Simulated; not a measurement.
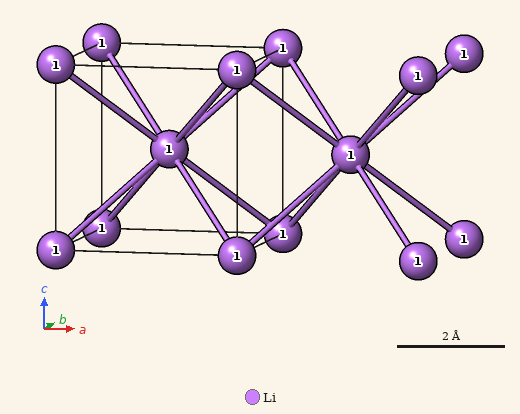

*The input geometry (ball-and-stick view of the cell 2 times as large as that of the calculation, set on its symmetry axes, repeated 2 × 1 × 1, seen slightly off an axis; atoms are numbered from 1 in the order of the input).*

Near neighbours in the crystal (not all of them lie inside the picture): Li has 8 Li at 3.04 Å.

Geometry relaxation, with input and output: Li

The run: geometry relaxation of Li (Im-3m, 1 atom in the cell). Method and program: DFT, LDA, PAW with the program's default frozen-core files, scalar-relativistic, no spin polarisation.

The structure derives from an entry of the Crystallography Open Database. It belongs to a series of runs on one base structure; here: relaxed, PAW files. Figures and captions count atoms from 1; the log counts them from 0 in places.

**The input**
```yaml
crystal:
  lattice:
    - [-1.75465, 1.75465, 1.75465]
    - [1.75465, -1.75465, 1.75465]
    - [1.75465, 1.75465, -1.75465]
  atoms:
    - { symbol: Li, position: [0.0, 0.0, 0.0] }
kpoints:
  mp_grid: { grid: [20, 20, 20] }
scf:
  occupations: { method: fermi_dirac, width: 0.05 }
hamiltonian:
  xc: lda
  pseudopotentials: { kind: paw }
output:
  forces: true
  stress: true
relax:
  f_tol: 0.003
  max_steps: 80
  cell: {}
```

Hardware: 1 thread of Arm Neoverse V2, 24 GiB of memory available, shared host.

Run as:
```bash
dft run input.yaml --threads 1 --pin off --max-ram 3072MiB --backend cpu --events-out ev --progress --plain --runs-dir out
```

**Output**
```
Engine: dft, aarch64-unknown-linux-gnu
Pseudopotentials: kind: paw
Pseudopotential: Li, paw, valence charge 3, recommended cutoff 420 eV (normal), Li.paw
Functional definition: SPW92
  exchange = slater_x
  correlation = pw_c
Crystal: 1 atoms, lattice volume = 21.609 Å³
Basis set: ecut = 420 eV, 429 PW (Γ)
Bands: 6, of which v1, the nominal top of the filled ones, is band 2 counted from 1 (1 counted from 0)
Symmetry: 48 space group operations
Space group: Im-3m (ITA 229), of the structure as read, at distance tolerance 2.8e-5 Å
k-points: 256 of 8000
Non-local potential: Li, projectors of the file, l = 0: 3, l = 1: 2, l = 2: 1
PAW form: soft (Blöchl's): semilocal exchange-correlation on the pseudo side does not see the compensation charge
PAW one-centre angular grid: Li, 110 points (default); XC on 64 Gauss nodes
Initial density: superposition of atomic densities (neutral atoms: chi_scale 0, normalization atom), corrected by the library's trained network
Initial wavefunctions: pseudopotential atomic-orbital guess
Functional: x = slater, c = lda
SCF iter   1: F=—  HF=-201.632526 eV  |F-HF|=—  |Δ(HF+E_count)|=         —  Δρ=4.24e-3  dr2=1.04e-3  ethr=1.77e-3  ⟨swp⟩=3.3  Hψ=11767  notcnv=0
preconditioner: auto → none  [metal: Δε(μ)=0.022 eV  Ē_g=10.171 eV  σ=0.050 eV  W_gap=0.11  n_scr=0 (ndim 8)  ℏωp=8.0 eV  f_vac=0.000  D(μ)=0.51/eV (n_scr^D=0)]
SCF iter   2: F=—  HF=-201.628871 eV  |F-HF|=—  |Δ(HF+E_count)|=   3.65e-3  Δρ=1.66e-3  dr2=1.58e-4  ethr=3.47e-5  ⟨swp⟩=2.0  Hψ=4759  notcnv=0  defer=20
SCF iter   3: F=—  HF=-201.628258 eV  |F-HF|=—  |Δ(HF+E_count)|=   6.13e-4  Δρ=6.63e-5  dr2=1.19e-6  ethr=5.26e-6  ⟨swp⟩=2.0  Hψ=2403  notcnv=0  defer=22
SCF iter   4: F=—  HF=-201.628259 eV  |F-HF|=—  |Δ(HF+E_count)|=   8.46e-7  Δρ=3.50e-6  dr2=2.83e-9  ethr=3.97e-8  ⟨swp⟩=1.0  Hψ=1488  notcnv=0  defer=22
iter 5 did not close the SCF: its close was put off for the readings that it lacked (scf_convergence_deferred on its scf_iter line)
SCF iter   5: F=-201.628259 eV  HF=-201.628259 eV  |F-HF|=1.90e-12  |Δ(HF+E_count)|=   1.53e-9  Δρ=1.06e-7  dr2=1.28e-12  ethr=9.44e-11  ⟨swp⟩=1.5  Hψ=1631  notcnv=0  defer=22
SCF iter   6: F=-201.628259 eV  HF=-201.628259 eV  |F-HF|=2.84e-14  |Δ(HF+E_count)|=  1.31e-12  Δρ=4.97e-9  dr2=1.94e-15  ethr=1.00e-12  ⟨swp⟩=1.0  Hψ=3744  notcnv=0
SCF 1 converged in 6 iterations: F = -201.628259 eV  dr2 = 1.94e-15
  greatest PAW one-centre occupation: 1.000 electrons in one spin orbital (limit 2), on the Li atom at site 0 (counted from 0), in its partial waves of l = 0
relax step   1: F+E_penalty+E_count = -201.62825885 eV  Δ(F+E_penalty+E_count) = +0.000e0 eV  max|allowed force component| = 0.000e0 eV/Å  Δτ_max = 0.0000 Å  P = -1.557 GPa  Ω = 21.609 Å³  (6 SCF iters, dr2 threshold 1.00e-7 eV, accepted)
Crystal: 1 atoms, lattice volume = 20.486 Å³
Basis set: ecut = 420 eV, 381 PW (Γ)
Initial density: handed on by an earlier stage of this run
Initial wavefunctions: those handed on with the density
iter 1 solved again at ethr=8.62e-7 eV; its pass at ethr=3.10e-3 eV (dr2=2.59e-5 eV) is discarded
SCF iter   1: F=—  HF=-201.637316 eV  |F-HF|=—  |Δ(HF+E_count)|=         —  Δρ=3.57e-4  dr2=2.56e-5  ethr=8.62e-7  ⟨swp⟩=1.5  Hψ=16667  notcnv=0
preconditioner: auto → none  [metal: Δε(μ)=0.022 eV  Ē_g=10.521 eV  σ=0.050 eV  W_gap=0.11  n_scr=0 (ndim 8)  ℏωp=8.2 eV  f_vac=0.000  D(μ)=0.51/eV (n_scr^D=0)]
SCF iter   2: F=—  HF=-201.637310 eV  |F-HF|=—  |Δ(HF+E_count)|=   5.61e-6  Δρ=1.70e-4  dr2=5.80e-6  ethr=8.54e-7  ⟨swp⟩=1.0  Hψ=1536  notcnv=0
SCF iter   3: F=-201.637309 eV  HF=-201.637309 eV  |F-HF|=5.43e-9  |Δ(HF+E_count)|=   9.64e-7  Δρ=3.43e-6  dr2=5.43e-10  ethr=3.33e-9  ⟨swp⟩=2.3  Hψ=4560  notcnv=0
SCF 2 converged in 3 iterations: F = -201.637309 eV  dr2 = 5.43e-10
relax step   2: F+E_penalty+E_count = -201.63730905 eV  Δ(F+E_penalty+E_count) = -9.050e-3 eV  max|allowed force component| = 0.000e0 eV/Å  Δτ_max = 0.0000 Å  P = -0.995 GPa  Ω = 20.486 Å³  energy of the carried Pulay correction = +2.603e-5 eV  (3 SCF iters, dr2 threshold 1.00e-7 eV, accepted)
Crystal: 1 atoms, lattice volume = 18.763 Å³
Basis set: ecut = 420 eV, 369 PW (Γ)
iter 1 solved again at ethr=2.89e-6 eV; its pass at ethr=3.10e-3 eV (dr2=8.68e-5 eV) is discarded
SCF iter   1: F=—  HF=-201.642075 eV  |F-HF|=—  |Δ(HF+E_count)|=         —  Δρ=6.75e-4  dr2=8.66e-5  ethr=2.89e-6  ⟨swp⟩=1.2  Hψ=16943  notcnv=0
preconditioner: auto → none  [metal: Δε(μ)=0.038 eV  Ē_g=11.135 eV  σ=0.050 eV  W_gap=0.19  n_scr=0 (ndim 8)  ℏωp=8.6 eV  f_vac=0.000  D(μ)=0.51/eV (n_scr^D=0)]
SCF iter   2: F=—  HF=-201.642057 eV  |F-HF|=—  |Δ(HF+E_count)|=   1.77e-5  Δρ=3.23e-4  dr2=1.99e-5  ethr=2.89e-6  ⟨swp⟩=1.0  Hψ=1536  notcnv=0
SCF iter   3: F=-201.642054 eV  HF=-201.642054 eV  |F-HF|=1.76e-8  |Δ(HF+E_count)|=   2.86e-6  Δρ=7.94e-6  dr2=2.91e-9  ethr=3.33e-9  ⟨swp⟩=2.5  Hψ=4610  notcnv=0
SCF 3 converged in 3 iterations: F = -201.642054 eV  dr2 = 2.91e-9
relax step   3: F+E_penalty+E_count = -201.64205449 eV  Δ(F+E_penalty+E_count) = -4.745e-3 eV  max|allowed force component| = 0.000e0 eV/Å  Δτ_max = 0.0000 Å  P = +0.199 GPa  Ω = 18.763 Å³  energy of the carried Pulay correction = +7.096e-5 eV  (3 SCF iters, dr2 threshold 1.00e-7 eV, accepted)
Crystal: 1 atoms, lattice volume = 19.029 Å³
iter 1 solved again at ethr=9.23e-8 eV; its pass at ethr=3.10e-3 eV (dr2=2.77e-6 eV) is discarded
SCF iter   1: F=—  HF=-201.642197 eV  |F-HF|=—  |Δ(HF+E_count)|=         —  Δρ=1.18e-4  dr2=2.77e-6  ethr=9.23e-8  ⟨swp⟩=2.2  Hψ=16081  notcnv=0
preconditioner: auto → none  [metal: Δε(μ)=0.038 eV  Ē_g=11.033 eV  σ=0.050 eV  W_gap=0.19  n_scr=0 (ndim 8)  ℏωp=8.5 eV  f_vac=0.000  D(μ)=0.51/eV (n_scr^D=0)]
SCF iter   2: F=—  HF=-201.642196 eV  |F-HF|=—  |Δ(HF+E_count)|=   8.19e-7  Δρ=5.62e-5  dr2=6.34e-7  ethr=9.23e-8  ⟨swp⟩=1.0  Hψ=1536  notcnv=0
SCF iter   3: F=-201.642196 eV  HF=-201.642196 eV  |F-HF|=3.77e-10  |Δ(HF+E_count)|=   1.93e-7  Δρ=1.11e-6  dr2=7.79e-11  ethr=3.30e-9  ⟨swp⟩=1.8  Hψ=4312  notcnv=0
SCF 4 converged in 3 iterations: F = -201.642196 eV  dr2 = 7.79e-11
relax step   4: F+E_penalty+E_count = -201.64219570 eV  Δ(F+E_penalty+E_count) = -1.412e-4 eV  max|allowed force component| = 0.000e0 eV/Å  Δτ_max = 0.0000 Å  P = -0.018 GPa  Ω = 19.029 Å³  energy of the carried Pulay correction = +6.356e-5 eV  (3 SCF iters, dr2 threshold 9.89e-8 eV, accepted)
Initial wavefunctions: pseudopotential atomic-orbital guess (no wavefunctions were taken with the density)
iter 1 solved again at ethr=4.29e-10 eV; its pass at ethr=3.10e-3 eV (dr2=1.29e-8 eV) is discarded
SCF iter   1: F=—  HF=-201.642121 eV  |F-HF|=—  |Δ(HF+E_count)|=         —  Δρ=2.59e-5  dr2=2.48e-8  ethr=4.29e-10  ⟨swp⟩=3.1  Hψ=16784  notcnv=0
SCF iter   2: F=—  HF=-201.642121 eV  |F-HF|=—  |Δ(HF+E_count)|=   1.26e-8  Δρ=1.37e-5  dr2=7.41e-9  ethr=4.29e-10  ⟨swp⟩=2.0  Hψ=1792  notcnv=0
SCF iter   3: F=—  HF=-201.642121 eV  |F-HF|=—  |Δ(HF+E_count)|=   7.37e-9  Δρ=8.78e-7  dr2=3.59e-11  ethr=2.47e-10  ⟨swp⟩=2.0  Hψ=1794  notcnv=0
SCF iter   4: F=-201.642121 eV  HF=-201.642121 eV  |F-HF|=2.84e-14  |Δ(HF+E_count)|=  2.75e-11  Δρ=2.25e-8  dr2=6.24e-14  ethr=1.00e-12  ⟨swp⟩=3.6  Hψ=3257  notcnv=0
SCF 5 converged in 4 iterations: F = -201.642121 eV  dr2 = 6.24e-14
relax step   5: F+E_penalty+E_count = -201.64212150 eV  Δ(F+E_penalty+E_count) = +7.420e-5 eV  max|allowed force component| = 0.000e0 eV/Å  Δτ_max = 0.0000 Å  P = -0.017 GPa  Ω = 19.029 Å³  stress off target by 1.73e-2 GPa  SCF on the basis re-selected at this cell (its energy is not comparable with the rows above)  (4 SCF iters)
```

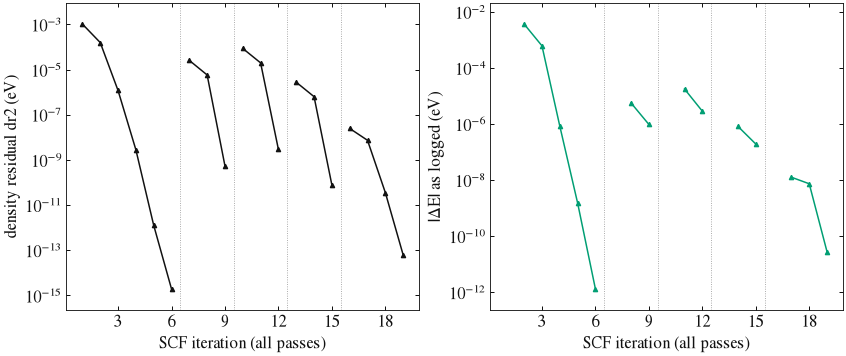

*Convergence of the self-consistent field: density residual dr2 and size of the energy change against the SCF iteration. The dotted lines part the SCF passes of the relaxation: geometry steps, rejected trials and re-solves on a re-selected basis.*

The 5 passes take 3 to 6 iterations each, 19 in all.

```
basis re-selected at this cell: Δ(F+E_penalty+E_count) = +7.420e-5 eV, ΔP = +0.001 GPa vs the last step (what re-selecting the basis moved, of the pressure what is left beyond the Pulay correction that the steps carried, after the strain that the cell walked since its last selection, with what the two solves' SCF thresholds leave and, on support functions, any second-order correction that the steps lacked; it is no measure of the basis error at this ecutwfc). The dense FFT grid was sized anew with the basis: this SCF ran on 20×20×20 points, the steps before it on 24×24×24, so part of this shift can come from that change (see relax.cell in the input reference). This SCF's stress stands 1.73e-2 GPa from its target on what of the cell is left free (relax.cell.stress_tol is 5.00e-2 GPa) and its largest allowed force component is 0.00e0 eV/Å (relax.f_tol is 3.00e-3 eV/Å): within both
SCF converged after 4 iterations
Free energy (F): -201.642121 eV
Harris-Foulkes:  -201.642121 eV  (|F-HF|=2.84e-14)
Internal energy: -201.638054 eV  (E = F + TS)
E sigma→0 (E₀):  -201.640088 eV
Entropy (-TS):   -0.004068 eV (-4.068 meV/atom)
Fermi energy:    1.119126 eV
--- Per-component energies (eV) ---
  E_band       = -89.019061
  E_kinetic    = 21.382147
  E_local      = -129.816917  (includes V_loc(G=0)·N_el)
  E_nonlocal   = -33.061065
  E_hartree    = 38.374925
  E_xc         = -9.938590
  E_vxc        = -12.951250  (∫ρ·V_xc dr)
  E_paw        = -18.472333  (= ΣΔE_a)
  E_vpaw       = -11.321855  (= ΣTr[D̂ρ^β])
  E_aug_tail   = 0.000029  (compensation charges beyond the density's cutoff)
  E_ewald      = -70.106250
  E_smearing   = -0.004068  (= −TS)
  E_closure    = -0.000000  (closes the sum)
  Σ components = -201.642121   (vs F -201.642121, Δ=0.00e0)
--- Forces (eV/Å), atoms counted from 1 ---
  atom   1  Li     0.00000000     0.00000000     0.00000000
  max |Σ_I F_I| component: 3.08e-33 eV/Å
--- Stress (GPa, compression-positive) ---
       -0.017261      -0.000000      -0.000000
        0.000000      -0.017261      -0.000000
        0.000000       0.000000      -0.017261
  P = ⅓ Tr σ = -0.0173 GPa (-0.173 kbar)
--- Relaxed structure (4 steps of the walk, 4 accepted, 1 SCFs on fresh bases) ---
  F+E_penalty+E_count = -201.64212150 eV   max|allowed force component| = 0.000e0 eV/Å   (the final SCF, on the basis selected at the relaxed cell)
  cell:  # Å, volume = 19.0293 Å³
    - [-1.6818509124375325, 1.6818509124375325, 1.6818509124375325]
    - [1.6818509124375325, -1.6818509124375325, 1.6818509124375325]
    - [1.6818509124375325, 1.6818509124375325, -1.6818509124375325]
  atoms:
    - { symbol: Li, position: [0.0, 0.0, 0.0] }
```

**Trajectory as extended XYZ (Å, eV, eV/Å), 5 frames, from step=1 to step=5**
```
1
Lattice="-1.7547 1.7547 1.7547 1.7547 -1.7547 1.7547 1.7547 1.7547 -1.7547" Properties=species:S:1:pos:R:3:forces:R:3 step=1 energy=-201.62826 pressure_GPa=-1.56
Li    0.0000    0.0000    0.0000    0.0000   0.0000   0.0000
1
Lattice="-1.7237 1.7237 1.7237 1.7237 -1.7237 1.7237 1.7237 1.7237 -1.7237" Properties=species:S:1:pos:R:3:forces:R:3 step=2 energy=-201.63731 pressure_GPa=-0.99
Li    0.0000    0.0000    0.0000    0.0000   0.0000   0.0000
1
Lattice="-1.6740 1.6740 1.6740 1.6740 -1.6740 1.6740 1.6740 1.6740 -1.6740" Properties=species:S:1:pos:R:3:forces:R:3 step=3 energy=-201.64205 pressure_GPa=0.20
Li    0.0000    0.0000    0.0000    0.0000   0.0000   0.0000
1
Lattice="-1.6819 1.6819 1.6819 1.6819 -1.6819 1.6819 1.6819 1.6819 -1.6819" Properties=species:S:1:pos:R:3:forces:R:3 step=4 energy=-201.64220 pressure_GPa=-0.02
Li    0.0000    0.0000    0.0000    0.0000   0.0000   0.0000
1
Lattice="-1.6819 1.6819 1.6819 1.6819 -1.6819 1.6819 1.6819 1.6819 -1.6819" Properties=species:S:1:pos:R:3:forces:R:3 step=5 energy=-201.64212 pressure_GPa=-0.02
Li    0.0000    0.0000    0.0000    0.0000   0.0000   0.0000
```

**Summary**

| quantity | value |
| --- | --- |
| outcome | converged |
| space group (tolerance 0.01 Å) | Im-3m (229) |
| electrons treated | 3 |
| free energy | −201.6421 eV |
| Fermi energy | 1.119 eV |
| pressure | −0.02 GPa |
| final volume | 19.03 Å³ |
| largest force (length of the vector) at the end | under 0.001 eV/Å |
| final cell | a = 2.913 Å, b = 2.913 Å, c = 2.913 Å, α = 109.47°, β = 109.47°, γ = 109.47° |
| wall time | 6.5 s |
| peak memory | 0.3 GiB |
